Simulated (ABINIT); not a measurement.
# Ir: phonon dispersion

Iridium (Ir), cubic, space group Fm3̄m (No. 225), with a = 3.870 Å. The phonons were computed with PBE in ABINIT by density-functional perturbation theory on 4 × 4 × 4 wavevectors, at the computed lattice constants.

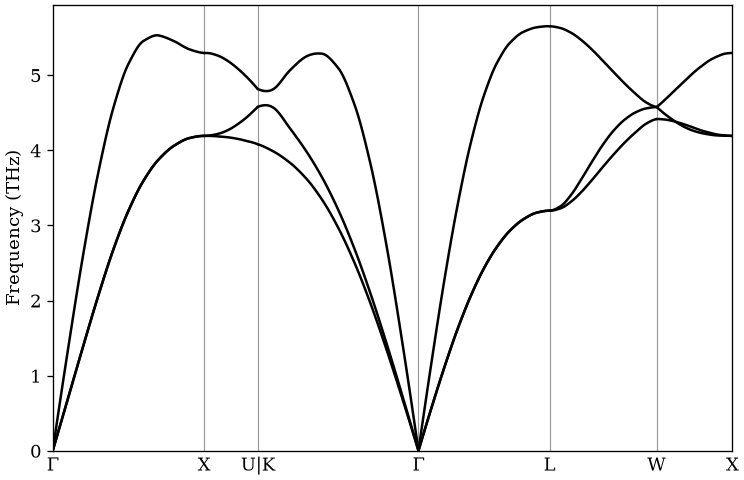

There is one atom in the primitive cell, so all three branches are acoustic. The highest frequency on these lines is 5.65 THz, at L. Along Γ–X, for example, the two lowest branches coincide: they are the transverse acoustic pair, which reaches 4.19 THz at X. The slopes of the acoustic branches next to Γ give speeds of sound towards X of 2.7 km/s for the two transverse waves and 5.2 km/s for the longitudinal one.

| point | frequencies (THz) |
| --- | --- |
| Γ | 0.00 (3×) |
| X | 4.19 (2×), 5.29 |
| U, K | 4.08, 4.58, 4.81 |
| L | 3.20 (2×), 5.65 |
| W | 4.42, 4.57 (2×) |

Wall times in the study that this comes from, which may hold more runs than are used here (ABINIT, PBE, Ir, 1 atom, k-mesh 16×16×16, cutoff 30 Ha), on shared hosts:

| run | q-mesh | hardware | wall time |
| --- | --- | --- | --- |
| single point | – | 16 MPI ranks of Arm Neoverse V1 | 7 s |
| phonons by linear response | 4×4×4 | 16 MPI ranks of Arm Neoverse V1 | 29 min |
| phonon dispersion | 4×4×4 | 1 thread of Arm Neoverse V1 | 0.54 s |

Each time is that of one step. Some steps read the files of earlier runs, which need not all be listed here.
